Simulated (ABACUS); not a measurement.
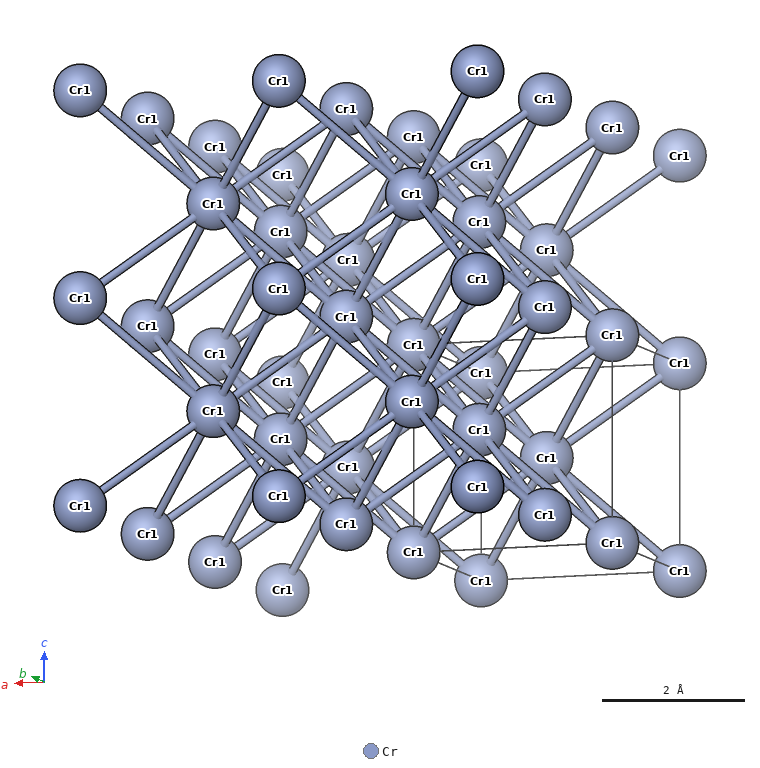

Fig. 1: The input geometry (ball-and-stick view of the cell 2 times as large as that of the calculation, set on its symmetry axes, repeated 2 × 3 × 2, seen at an oblique angle; atoms are numbered from 1 in the order of the input). Near neighbours in the crystal (not all of them lie inside the picture): Cr has 8 Cr at 2.57 Å.

## Band-structure run of Cr

The run: band-structure run of Cr (Im-3m, 1 atom in the cell). Method and program: Kohn-Sham DFT of a periodic cell, PBEsol, SPMS ONCV 1.0 PBE, spin-polarised (ABACUS 3.10.1).

The structure derives from a Materials Project entry. It belongs to a series of runs on one base structure; here: bands on the converged density.

### Input file
```
INPUT_PARAMETERS
suffix              Cr
calculation         nscf
basis_type          pw
pseudo_dir          ./
symmetry            -1
dft_functional      pbesol
ecutwfc             95.0
pseudo_rcut         10
nspin               2
nbands              19
ks_solver           dav
smearing_method     fd
smearing_sigma      0.00367493
scf_thr             1e-08
scf_nmax            100
mixing_type         broyden
mixing_beta         0.4
init_chg            file
pw_diag_thr         1e-07
out_band            1
kpar                4
```

### File STRU
```
ATOMIC_SPECIES
Cr 51.9961 24_Cr_14_1.7_2.1_pbe_n_v1.0.upf

LATTICE_CONSTANT
1.8897261246

LATTICE_VECTORS
-1.4844496776 1.4844496776 1.4844496776
1.4844496776 -1.4844496776 1.4844496776
1.4844496776 1.4844496776 -1.4844496776

ATOMIC_POSITIONS
Cartesian

Cr
0.0
1
0.0000000000 0.0000000000 0.0000000000 1 1 1 mag 3
```

### File KPT
```
K_POINTS
8
Line
0.00000000 0.00000000 0.00000000 10 // G
0.50000000 -0.50000000 0.50000000 10 // H
0.00000000 0.00000000 0.50000000 10 // N
0.00000000 0.00000000 0.00000000 10 // G
0.25000000 0.25000000 0.25000000 10 // P
0.50000000 -0.50000000 0.50000000 1 // H
0.25000000 0.25000000 0.25000000 10 // P
0.00000000 0.00000000 0.50000000 1 // N
```

Launched with:
```bash
OMP_NUM_THREADS=1 mpirun -np 4 abacus > log
```

### Output
```
ABACUS v3.10.1

               Atomic-orbital Based Ab-initio Computation at UStc

 ------------------------------------------------------------------------------------

 READING GENERAL INFORMATION
                           global_out_dir = OUT.Cr/
                           global_in_card = INPUT
                               pseudo_dir = ./
                              orbital_dir =
                                    DSIZE = 4
                                    GSIZE = 1

 READING UNITCELL INFORMATION
                                    ntype = 1
                  lattice constant (Bohr) = 1.88973
              lattice constant (Angstrom) = 1

 READING ATOM TYPE 1
                               atom label = Cr
                      L=0, number of zeta = 1
                      L=1, number of zeta = 1
                      L=2, number of zeta = 1
             number of atom for this type = 1
               magnetization of element 1 = 3

                        TOTAL ATOM NUMBER = 1
CARTESIAN COORDINATES ( UNIT =       1.889726124600 Bohr ).
    atom                   x                   y                   z     mag                  vx                  vy                  vz
tauc_Cr1            0.0000000000        0.0000000000        0.0000000000  3.0000        0.0000000000        0.0000000000        0.0000000000

                          Volume (Bohr^3) = 88.2984
                             Volume (A^3) = 13.0845

 Lattice vectors: (Cartesian coordinate: in unit of a_0)
             -1.48445            +1.48445            +1.48445
             +1.48445            -1.48445            +1.48445
             +1.48445            +1.48445            -1.48445
 Reciprocal vectors: (Cartesian coordinate: in unit of 2 pi/a_0)
                   +0           +0.336825           +0.336825
            +0.336825                  +0           +0.336825
            +0.336825           +0.336825                  +0
 The esolver type has been set to : ksdft_pw

                PAO radial cut off (Bohr) = 10

 Read in pseudopotential file is 24_Cr_14_1.7_2.1_pbe_n_v1.0.upf
                     pseudopotential type = NC
          exchange-correlation functional = PBE
                 nonlocal core correction = 1
                        valence electrons = 14
                                     lmax = 2
                           number of zeta = 4
                     number of projectors = 6
                           L of projector = 0
                           L of projector = 0
                           L of projector = 1
                           L of projector = 1
                           L of projector = 2
                           L of projector = 2
 XC functional updated to : pbesol
          exchange-correlation functional = PBESOL
     initial pseudo atomic orbital number = 10
 The readin total magnetization is 3

 SETUP THE ELECTRONS NUMBER
            electron number of element Cr = 14
      total electron number of element Cr = 14
            AUTOSET number of electrons:  = 14
                           occupied bands = 7
                                   NBANDS = 19
                                   NLOCAL = 9

%%%%%%%%%%%%%%%%%%%%%%%%%%%%%%%%%%%%%%%%%%%%%%%%%%%%%%%%%%%%%%%%%%%%%%%%%%%%%%%%%%%%%%%%%%%%%%%%%%%%%%%%%%
 Warning: the number of valence electrons in pseudopotential > 6 for Cr: [Ar] 3d5 4s1
 Pseudopotentials with additional electrons can yield (more) accurate outcomes, but may be less efficient.
 If you're confident that your chosen pseudopotential is appropriate, you can safely ignore this warning.
%%%%%%%%%%%%%%%%%%%%%%%%%%%%%%%%%%%%%%%%%%%%%%%%%%%%%%%%%%%%%%%%%%%%%%%%%%%%%%%%%%%%%%%%%%%%%%%%%%%%%%%%%%

 SETUP THE PLANE WAVE BASIS
 energy cutoff for charge/potential (unit:Ry) = 380
            fft grid for charge/potential = [ 32, 32, 32 ]
                        fft grid division = [ 1, 1, 1 ]
        big fft grid for charge/potential = [ 32, 32, 32 ]
                                     nbxx = 32768
                                     nrxx = 32768

 SETUP PLANE WAVES FOR CHARGE/POTENTIAL
                    number of plane waves = 11033
                         number of sticks = 673

 PARALLEL PW FOR CHARGE/POTENTIAL
     PROC   COLUMNS(POT)             PW
        1            673          11033
 --------------- sum -------------------
        1            673          11033
                            number of |g| = 141
                                  max |g| = 34.2623
                                  min |g| = 0

----------- Double Check Mixing Parameters Begin ------------
mixing_type: broyden
mixing_beta: 0.4
mixing_gg0: 1
mixing_gg0_min: 0.1
mixing_beta_mag: 1.6
mixing_gg0_mag: 0
mixing_ndim: 8
----------- Double Check Mixing Parameters End ------------

 SETUP K-POINTS
                                    nspin = 2
                                   nkstot = 62
K-POINTS DIRECT COORDINATES
 KPOINTS    DIRECT_X    DIRECT_Y    DIRECT_Z  WEIGHT
       1  0.00000000  0.00000000  0.00000000  1.0000
       2  0.05000000 -0.05000000  0.05000000  1.0000
       3  0.10000000 -0.10000000  0.10000000  1.0000
       4  0.15000000 -0.15000000  0.15000000  1.0000
       5  0.20000000 -0.20000000  0.20000000  1.0000
       6  0.25000000 -0.25000000  0.25000000  1.0000
       7  0.30000000 -0.30000000  0.30000000  1.0000
       8  0.35000000 -0.35000000  0.35000000  1.0000
       9  0.40000000 -0.40000000  0.40000000  1.0000
      10  0.45000000 -0.45000000  0.45000000  1.0000
      11  0.50000000 -0.50000000  0.50000000  1.0000
      12  0.45000000 -0.45000000  0.50000000  1.0000
      13  0.40000000 -0.40000000  0.50000000  1.0000
      14  0.35000000 -0.35000000  0.50000000  1.0000
      15  0.30000000 -0.30000000  0.50000000  1.0000
      16  0.25000000 -0.25000000  0.50000000  1.0000
      17  0.20000000 -0.20000000  0.50000000  1.0000
      18  0.15000000 -0.15000000  0.50000000  1.0000
      19  0.10000000 -0.10000000  0.50000000  1.0000
      20  0.05000000 -0.05000000  0.50000000  1.0000
      21  0.00000000  0.00000000  0.50000000  1.0000
      22  0.00000000  0.00000000  0.45000000  1.0000
      23  0.00000000  0.00000000  0.40000000  1.0000
      24  0.00000000  0.00000000  0.35000000  1.0000
      25  0.00000000  0.00000000  0.30000000  1.0000
      26  0.00000000  0.00000000  0.25000000  1.0000
      27  0.00000000  0.00000000  0.20000000  1.0000
      28  0.00000000  0.00000000  0.15000000  1.0000
      29  0.00000000  0.00000000  0.10000000  1.0000
      30  0.00000000  0.00000000  0.05000000  1.0000
[... 32 further k points ...]

           k-point number in this process = 16
       minimum distributed K point number = 15
                             nks(nspin=2) = 32
                          nkstot(nspin=2) = 124

[... K-POINTS CARTESIAN COORDINATES: 32 rows ...]

[... K-POINTS DIRECT COORDINATES: 32 rows ...]

 SETUP PLANE WAVES FOR WAVE FUNCTIONS
     energy cutoff for wavefunc (unit:Ry) = 95
              fft grid for wave functions = [ 32, 32, 32 ]
                    number of plane waves = 1961
                         number of sticks = 213

 PARALLEL PW FOR WAVE FUNCTIONS
     PROC   COLUMNS(POT)             PW
        1            213           1961
 --------------- sum -------------------
        1            213           1961

 SETUP NONLOCAL PSEUDOPOTENTIALS IN PLANE WAVE BASIS
 Cr non-local projectors:
 projector 1 L=0
 projector 2 L=0
 projector 3 L=1
 projector 4 L=1
 projector 5 L=2
 projector 6 L=2
      TOTAL NUMBER OF NONLOCAL PROJECTORS = 18

 Init Non-Local PseudoPotential table :
 Init Non-Local-Pseudopotential done.

                                     npwx = 1421

 Make real space PAO into reciprocal space.
       max mesh points in Pseudopotential = 1001
     dq(describe PAO in reciprocal space) = 0.01
                                    max q = 1174

 number of pseudo atomic orbitals for Cr is 4
WARNING: norm of atomic wavefunction # 3 of atomic type Cr is 0.999954, renormalized
WARNING: norm of atomic wavefunction # 4 of atomic type Cr is 0.999517, renormalized

 -------------------------------------------
 NONSELF-CONSISTENT
 -------------------------------------------
                                 init_chg = file
 try to read charge from file
 Read in the charge density: OUT.Cr//Cr-CHARGE-DENSITY.restart

 PW ALGORITHM --------------- ION=   1  ELEC=   1--------------------------------
 k(1/124) Iter steps (avg)=12 threshold=1e-07
 k(2/124) Iter steps (avg)=9 threshold=1e-07
 k(3/124) Iter steps (avg)=11 threshold=1e-07
 k(4/124) Iter steps (avg)=9 threshold=1e-07
 k(5/124) Iter steps (avg)=20 threshold=1e-07
 k(6/124) Iter steps (avg)=11 threshold=1e-07
 k(7/124) Iter steps (avg)=10 threshold=1e-07
 k(8/124) Iter steps (avg)=11 threshold=1e-07
 k(9/124) Iter steps (avg)=12 threshold=1e-07
 k(10/124) Iter steps (avg)=12 threshold=1e-07
 k(11/124) Iter steps (avg)=20 threshold=1e-07
 k(12/124) Iter steps (avg)=21 threshold=1e-07
 k(13/124) Iter steps (avg)=27 threshold=1e-07
 k(14/124) Iter steps (avg)=23 threshold=1e-07
 k(15/124) Iter steps (avg)=22 threshold=1e-07
 k(16/124) Iter steps (avg)=19 threshold=1e-07
 k(17/124) Iter steps (avg)=12 threshold=1e-07
 k(18/124) Iter steps (avg)=11 threshold=1e-07
 k(19/124) Iter steps (avg)=11 threshold=1e-07
 k(20/124) Iter steps (avg)=9 threshold=1e-07
 k(21/124) Iter steps (avg)=21 threshold=1e-07
 k(22/124) Iter steps (avg)=10 threshold=1e-07
 k(23/124) Iter steps (avg)=11 threshold=1e-07
 k(24/124) Iter steps (avg)=11 threshold=1e-07
 k(25/124) Iter steps (avg)=12 threshold=1e-07
 k(26/124) Iter steps (avg)=12 threshold=1e-07
 k(27/124) Iter steps (avg)=19 threshold=1e-07
 k(28/124) Iter steps (avg)=17 threshold=1e-07
 k(29/124) Iter steps (avg)=23 threshold=1e-07
 k(30/124) Iter steps (avg)=23 threshold=1e-07
 k(31/124) Iter steps (avg)=21 threshold=1e-07
 k(32/124) Iter steps (avg)=20 threshold=1e-07
[... levels at 32 k points of this process ...]

          total magnetism (Bohr mag/cell) = 0.000242449
       absolute magnetism (Bohr mag/cell) = 0.000265145
                        nelec for spin up = 7.00012
                      nelec for spin down = 6.99988

 Density error is 0.00000000000
                          Error Threshold = 1.00000000000e-07
----------------------------------------------------------
     Energy           Rydberg                 eV
----------------------------------------------------------
 E_KohnSham     -172.9204968181      -2352.7040577176
 E_KS(sigma->0) -172.9201724169      -2352.6996440123
 E_Harris       -172.9204968181      -2352.7040577176
 E_band         -12.7124668573       -172.9619848948
 E_one_elec     -55.6499010677       -757.1557476565
 E_Hartree      34.3090248160        466.7982303210
 E_xc           -24.4420639248       -332.5513402581
 E_Ewald        -127.1369078392      -1729.7863727134
 E_entropy(-TS) -0.0006488025        -0.0088274106
 E_descf        0.0000000000         0.0000000000
 E_exx          0.0000000000         0.0000000000
 E_Fermi        1.2917782179         17.5755443154
----------------------------------------------------------

 charge density convergence is achieved
 final etot is -2352.7040577 eV
 EFERMI = 17.575544315 eV

 STATE ENERGY(eV) AND OCCUPATIONS    NSPIN == 2
SPIN UP :
 1/16 kpoint (Cartesian) = 0.0000 0.0000 0.0000 (1409 pws)
       1       -54.5653      0.0161290
       2       -25.4526      0.0161290
       3       -25.4526      0.0161290
       4       -25.4526      0.0161290
       5        9.78129      0.0161290
       6        16.6264      0.0161290
       7        16.6264      0.0161290
       8        16.6264      0.0161290
       9        18.3621    2.37572e-09
      10        18.3621    2.37571e-09
      11        38.6416        0.00000
      12        38.6416        0.00000
      13        38.6416        0.00000
      14        44.7282        0.00000
      15        44.7282        0.00000
      16        47.7413        0.00000
      17        47.7413        0.00000
      18        47.7413        0.00000
      19        48.6580        0.00000

 2/16 kpoint (Cartesian) = 0.0000 0.033683 0.0000 (1421 pws)
       1       -54.5592      0.0161290
       2       -25.4741      0.0161290
       3       -25.4627      0.0161290
       4       -25.4627      0.0161290
       5        9.97857      0.0161290
       6        16.6180      0.0161290
       7        16.6180      0.0161290
       8        16.6915      0.0161290
       9        18.2334    3.11305e-08
      10        18.4110    8.93064e-10
      11        37.9268        0.00000
      12        38.6980        0.00000
      13        38.6980        0.00000
      14        43.4065        0.00000
      15        45.9275        0.00000
      16        46.0696        0.00000
      17        46.0696        0.00000
      18        47.7512        0.00000
      19        49.6641        0.00000

 3/16 kpoint (Cartesian) = 0.0000 0.067365 0.0000 (1405 pws)
       1       -54.5415      0.0161290
       2       -25.5332      0.0161290
       3       -25.4922      0.0161290
       4       -25.4922      0.0161290
       5        10.5506      0.0161290
       6        16.6100      0.0161290
       7        16.6100      0.0161290
       8        16.8819      0.0161290
       9        17.8630    5.12231e-05
      10        18.5461    5.98742e-11
      11        36.6318        0.00000
      12        38.5714        0.00000
      13        38.5714        0.00000
      14        41.0760        0.00000
      15        44.7348        0.00000
      16        44.7348        0.00000
      17        47.7887        0.00000
      18        48.6573        0.00000
      19        51.1596        0.00000

 4/16 kpoint (Cartesian) = 0.0000 0.10105 0.0000 (1389 pws)
       1       -54.5145      0.0161290
       2       -25.6160      0.0161290
       3       -25.5387      0.0161290
       4       -25.5387      0.0161290
       5        11.4332      0.0161290
       6        16.6464      0.0161290
       7        16.6464      0.0161290
       8        17.1833      0.0161227
       9        17.2960      0.0160690
      10        18.7424    1.18242e-12
      11        35.4643        0.00000
      12        37.6221        0.00000
      13        37.6221        0.00000
      14        38.8018        0.00000
      15        44.7449        0.00000
      16        44.7449        0.00000
      17        47.8755        0.00000
      18        52.1533        0.00000
      19        52.3529        0.00000

 5/16 kpoint (Cartesian) = 0.0000 0.13473 0.0000 (1389 pws)
       1       -54.4818      0.0161290
       2       -25.7045      0.0161290
       3       -25.5983      0.0161290
       4       -25.5983      0.0161290
       5        12.4970      0.0161290
       6        16.6017      0.0161290
       7        16.7791      0.0161290
       8        16.7791      0.0161290
       9        17.5716     0.00837966
      10        19.0023    6.53536e-15
      11        34.5762        0.00000
      12        35.9037        0.00000
      13        35.9037        0.00000
      14        36.9343        0.00000
      15        46.0036        0.00000
      16        46.0036        0.00000
      17        48.0435        0.00000
      18        52.8989        0.00000
      19        56.1755        0.00000

 6/16 kpoint (Cartesian) = 0.0000 0.16841 0.0000 (1381 pws)
       1       -54.4471      0.0161290
       2       -25.7823      0.0161290
       3       -25.6657      0.0161290
       4       -25.6657      0.0161290
       5        13.5024      0.0161290
       6        15.8606      0.0161290
       7        17.0501      0.0161286
       8        17.0501      0.0161286
       9        18.0136    2.52469e-06
      10        19.4460    9.13397e-19
      11        33.8987        0.00000
      12        33.8987        0.00000
      13        33.9560        0.00000
      14        35.6336        0.00000
      15        47.9675        0.00000
      16        47.9675        0.00000
      17        48.3290        0.00000
      18        50.7680        0.00000
      19        55.6212        0.00000

[... levels at 26 further k points ...]

 --------------------------------------------
 !FINAL_ETOT_IS -2352.704057717590 eV
 --------------------------------------------

 Output bands in file: OUT.Cr/BANDS_1.dat

 Output bands in file: OUT.Cr/BANDS_2.dat
```

### Key numbers

- outcome: converged
- space group (tolerance 0.01 Å): Im-3m (229)
- electrons treated: 14
- Fermi energy of the self-consistent step: 17.432 eV
- net moment of the cell: 0.00 μB
- integrated absolute moment: 0.00 μB
- hardware: 4 threads of Intel Xeon (Sapphire Rapids), 16 GiB of memory available, shared host
- wall time: 3 s (CPU time 11 s)
- peak memory: 0.36 GiB
